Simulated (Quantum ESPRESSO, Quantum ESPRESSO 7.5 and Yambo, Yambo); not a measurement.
# LiBr (Fm-3m): Bethe-Salpeter spectra with Yambo

Aim: follow the lowest exciton of LiBr (Fm-3m) as the mesh is refined.

Main program and level: Quantum ESPRESSO 7.5 and Yambo 5.3.0; PBE and many-body steps on it, plane waves.

## Step 1: Set-up

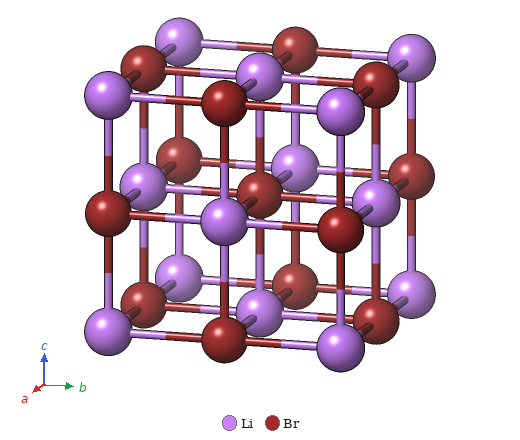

Start, viewed slightly off an axis; lithium purple, bromine red. This picture shows the conventional cell, with its axes. Some periodic images of atoms are drawn too.

The cell and positions come from the Crystallography Open Database and are kept as given unless a step says otherwise.

## Step 2: Empty states on the mesh, 4×4×4 mesh, 104 bands

This step: Quantum ESPRESSO 7.5; DFT, PBE, plane waves, norm-conserving pseudopotentials.

The sums over transitions need many empty states on a uniform mesh; this step solves for them.

pw.in reads:

```
&control
  calculation = 'nscf'
  prefix = 'x'
  outdir = 'o'
  pseudo_dir = 'pseudo'
/
&system
  ibrav = 0
  nat = 2
  ntyp = 2
  ecutwfc = 76.0
  nbnd = 104
  force_symmorphic = .true.
/
&electrons
  conv_thr = 1e-9
  electron_maxstep = 80
  diago_full_acc = .true.
  diago_thr_init = 5e-6
/
ATOMIC_SPECIES
  Li 6.94 Li.upf
  Br 79.904 Br.upf
CELL_PARAMETERS angstrom
  0.0000000000 2.7506500000 2.7506500000
  2.7506500000 0.0000000000 2.7506500000
  2.7506500000 2.7506500000 0.0000000000
ATOMIC_POSITIONS crystal
  Li 0.0000000000 0.0000000000 0.0000000000
  Br 0.5000000000 0.5000000000 0.5000000000
K_POINTS automatic
  4 4 4 0 0 0
```

Launch:

```console
$ OMP_NUM_THREADS=1 mpirun -n 4 pw.x -nk 4 -in pw.in > pw.out
```

The program printed:

```text
Program PWSCF v.7.5 starts

     This program is part of the open-source Quantum ESPRESSO suite
     for quantum simulation of materials; please cite
         "P. Giannozzi et al., J. Phys.:Condens. Matter 21 395502 (2009);
         "P. Giannozzi et al., J. Phys.:Condens. Matter 29 465901 (2017);
         "P. Giannozzi et al., J. Chem. Phys. 152 154105 (2020);
     in publications or presentations arising from this work. More details at

     Atomic positions and unit cell read from directory:
     o/x.save/

     Message from routine setup:
[...]
k =-0.3536-0.3536 0.3536 (  3142 PWs)   bands (ev):

[...]
88.8228  88.8228  89.3939  90.5695  91.6243  91.6243  91.7401  92.5490
    95.0319  95.0319  95.0492  95.0492  97.6191  97.7844  97.8386  97.8386

          k = 0.3536 0.0000 0.0000 (  3122 PWs)   bands (ev):

     [... further k-points ...]

     highest occupied, lowest unoccupied level (ev):     3.6882    8.6263

     XML data file, pseudopotentials, collected wavefunctions

=------------------------------------------------------------------------------=
   JOB DONE.
=------------------------------------------------------------------------------=
```

Run time: 6.3 s. Hardware: 4 MPI ranks of Arm Neoverse V1, shared host; peak memory 0.31 GiB.

This step gave:

| Item | Value |
| --- | --- |
| gap | 4.938 eV |
| k of the valence top | 0, 0, 0 |
| k of the conduction bottom | 0, 0, 0 |
| least direct gap | 4.938 eV |
| k points computed | 8 |
| lowest point of the top converged band, above the valence top | 91.8392 eV |

On this mesh the gap is 4.938 eV.

The density comes from a self-consistent run that is not shown.

## Step 3: Conversion and set-up

This step: Yambo 5.3.0; conversion and set-up on PBE, plane waves, norm-conserving pseudopotentials.

The states are converted to the many-body program's format and the q mesh is built.

Launch:

```console
$ (cd o/x.save; p2y > p2y.log; mv SAVE ../..); yambo > setup.log
```

The program printed:

```text
 Yambo, version 5.3.0

 [02] CORE Variables Setup
 =========================

  [02.01] Unit cells
  ==================

  Cell kind             :  FCC
  Atoms in the cell     :  Li  Br
  number of Li atoms    :  1
  number of Br atoms    :  1

  List of atomic masses
  Mass of Li    :  6.940000
  Mass of Br    :  79.90400

  List of atomic coordinates    : [cc]
  Li1       :  0.000000  0.000000  0.000000  order 1
  Br1       :  5.197975  5.197975  5.197975  order 2

  Alat factors          :  5.197975  5.197975  5.197975 [a.u.]
  Direct lattice volume :  280.8876 [a.u.]
[...]
==========================================

 IBZ Q-points                                      :   8
 BZ  Q-points                                      :   64

 K/Q-points units:
 rlu = crystal or reduced units; cc = cartesian coordinates; iku = interal k-units

 Q [1]          [rlu]:  0.000000  0.000000  0.000000
 Q [2]          [rlu]: -0.97745E-17 -0.97745E-17  0.25000
 Q [3]          [rlu]:  0.19549E-16  0.19549E-16 -0.50000
[...]
Q [7]          [rlu]: -0.25816E-17 -0.50000     -0.50000
 Q [8]          [rlu]:  0.250000 -0.500000 -0.250000

  [03.01] X indexes
  =================

   [03.01.01] Sigma indexes
   ========================

 [06] Game Over & Game summary
```

Hardware: 1 MPI rank.

## Step 4: Screening and self-energy, 4×4×4 mesh, 104 bands, screening to 163.3 eV

Now the one-shot GW correction: screening in the RPA, then the self-energy of the levels asked for.

This step: G0W0 on PBE, plane waves, norm-conserving pseudopotentials.

gw1.in reads:

```
HF_and_locXC
gw0
dyson
ppa
em1d
rim_cut
RandQpts= 1000000
RandGvec= 1 RL
EXXRLvcs= 76 Ry
VXCRLvcs= 304 Ry
Chimod= "HARTREE"
% BndsRnXp
 1 | 104 |
%
NGsBlkXp= 12 Ry
% LongDrXp
 1 | 1 | 1 |
%
% GbndRnge
 1 | 104 |
%
DysSolver= "n"
ExtendOut
PPAPntXp= 27.21138 eV
% QPkrange
 1 | 1 | 9 | 12 |
%
```

Launch:

```console
$ OMP_NUM_THREADS=1 mpirun -n 4 yambo -F gw1.in -J gw1 -C gw1 > gw1.log
```

The program printed:

```text
 Yambo, version 5.3.0

 [02] CORE Variables Setup
 =========================

  [... cell, symmetries and grids as in the set-up ...]

  [02.05] Energies & Occupations
  ==============================

  [X] === General ===
  [X] Electronic Temperature                        :  0.000000  0.000000 [eV K]
  [X] Bosonic    Temperature                        :  0.000000  0.000000 [eV K]
  [X] Finite Temperature mode                       : no
  [X] El. density                                   :  0.48050E+24 [cm-3]
[...]
Sx RL components                                 :   3215

   QP @ state[ 1 ] K range                          :  1  1
   QP @ state[ 1 ] b range                          :   9  12
   GF energies kind                                 : Perdew, Burke & Ernzerhof(X)+Perdew, Burke & Ernzerhof(C)
   GF WF`s kind                                     : Perdew, Burke & Ernzerhof(X)+Perdew, Burke & Ernzerhof(C)
   Xs energies kind                                 : Perdew, Burke & Ernzerhof(X)+Perdew, Burke & Ernzerhof(C)
   Xs WF`s kind                                     : Perdew, Burke & Ernzerhof(X)+Perdew, Burke & Ernzerhof(C)

 [11] Game Over & Game summary
```

This step gave:

```
G0W0 gap on the points computed              : 7.834 eV
starting gap on the mesh                     : 4.938 eV
k of the valence top                         : 0, 0, 0
k of the conduction bottom                   : 0, 0, 0
least direct G0W0 gap on the computed points : 7.834 eV
```

The gap on the mesh goes from 4.94 eV to 7.83 eV, a correction of +2.90 eV.

The gap opens by 2.896 eV; the next steps shift the empty bands rigidly by 2.896 eV. The exciton steps add spin-orbit coupling, which this shift does not hold.

## Step 5: Empty states on the mesh, 4×4×4 mesh, 38 bands

This step: Quantum ESPRESSO 7.5; DFT, PBE with spin-orbit coupling, plane waves, norm-conserving pseudopotentials.

Changes to pw.in since step 2:

```diff
@@ -11,4 +11,6 @@
   ecutwfc = 76.0
-  nbnd = 104
+  nbnd = 38
   force_symmorphic = .true.
+  noncolin = .true.
+  lspinorb = .true.
 /
```

Launch:

```console
$ OMP_NUM_THREADS=1 mpirun -n 4 pw.x -nk 4 -in pw.in > pw.out
```

The program printed:

```text
[banner, memory and clock lines left out]
Program PWSCF v.7.5 starts

     Atomic positions and unit cell read from directory:
     o/x.save/

     Message from routine setup:
     using ibrav=0 with symmetry is DISCOURAGED, use correct ibrav instead

     G-vector sticks info

     bravais-lattice index     =            0
     lattice parameter (alat)  =       7.3510  a.u.
     unit-cell volume          =     280.8876 (a.u.)^3
     number of atoms/cell      =            2
     number of atomic types    =            2
     number of electrons       =        20.00
[...]
k = 0.1768 0.1768-0.1768 (  3134 PWs)   bands (ev):

[...]
16.6890  16.6890  21.4906  21.4907  21.5221  21.5222

          k =-0.3536-0.3536 0.3536 (  3142 PWs)   bands (ev):

[...]
3.2632   3.2632   3.6021   3.6021   9.3204   9.3204  11.8015  11.8015
    11.8093  11.8093  15.4416  15.4416  17.7479  17.7479  19.4933  19.4933
    19.4947  19.4947  20.3000  20.3000  21.3308  21.3310

          k = 0.3536 0.0000 0.0000 (  3122 PWs)   bands (ev):

     [... further k-points ...]

     highest occupied, lowest unoccupied level (ev):     3.8688    8.6300

     XML data file, pseudopotentials, collected wavefunctions
```

Wall time 3.5 s (4 MPI ranks); peak memory 0.29 GiB; 14 s of CPU time.

Numbers from this step:

```yaml
gap: 4.761 eV
k_of_the_valence_top: 0, 0, 0
k_of_the_conduction_bottom: 0, 0, 0
least_direct_gap: 4.761 eV
k_points_computed: 8
lowest_point_of_the_top_converged_band_above_the_valence_top: 13.06 eV
```

On this mesh the gap is 4.761 eV.

The density comes from a self-consistent run that is not shown, made with spin-orbit coupling and fully relativistic files.

## Step 6: Conversion and set-up

This step: Yambo 5.3.0; conversion and set-up on PBE with spin-orbit coupling, plane waves, norm-conserving pseudopotentials.

Launch:

```console
$ (cd o/x.save; p2y > p2y.log; mv SAVE ../..); yambo > setup.log
```

The program printed:

```text
 Yambo, version 5.3.0

 [02] CORE Variables Setup
 =========================

  [02.01] Unit cells
  ==================

  Cell kind             :  FCC
  Atoms in the cell     :  Li  Br
  number of Li atoms    :  1
  number of Br atoms    :  1

  List of atomic masses
  Mass of Li    :  6.940000
  Mass of Br    :  79.90400

  List of atomic coordinates    : [cc]
  Li1       :  0.000000  0.000000  0.000000  order 1
  Br1       :  5.197975  5.197975  5.197975  order 2

  Alat factors          :  5.197975  5.197975  5.197975 [a.u.]
  Direct lattice volume :  280.8876 [a.u.]
[...]
==========================================

 IBZ Q-points                                      :   8
 BZ  Q-points                                      :   64

 K/Q-points units:
 rlu = crystal or reduced units; cc = cartesian coordinates; iku = interal k-units

 Q [1]          [rlu]:  0.000000  0.000000  0.000000
 Q [2]          [rlu]: -0.97745E-17 -0.97745E-17  0.25000
 Q [3]          [rlu]:  0.19549E-16  0.19549E-16 -0.50000
[...]
Q [7]          [rlu]: -0.25816E-17 -0.50000     -0.50000
 Q [8]          [rlu]:  0.250000 -0.500000 -0.250000

  [03.01] X indexes
  =================

   [03.01.01] Sigma indexes
   ========================

 [06] Game Over & Game summary
```

Hardware: 1 MPI rank.

(Part 1 of 3 ends here.)

[Paths, hosts, dates, memory and timing lines, banners, echoed tables and standing remarks are left out of the program output.]

[Logs are printed without paths, hosts, clocks, repeated set-up lines and the standing remarks that a program may print on its own settings, such as how far it seeks lower states.]

[Runs of the session that timed out or met a known fault of the program may be left out.]

[Hosts, paths, dates, database ids (printed as entryN), source tags and the programs' standing remarks are cut or masked in the printed files.]
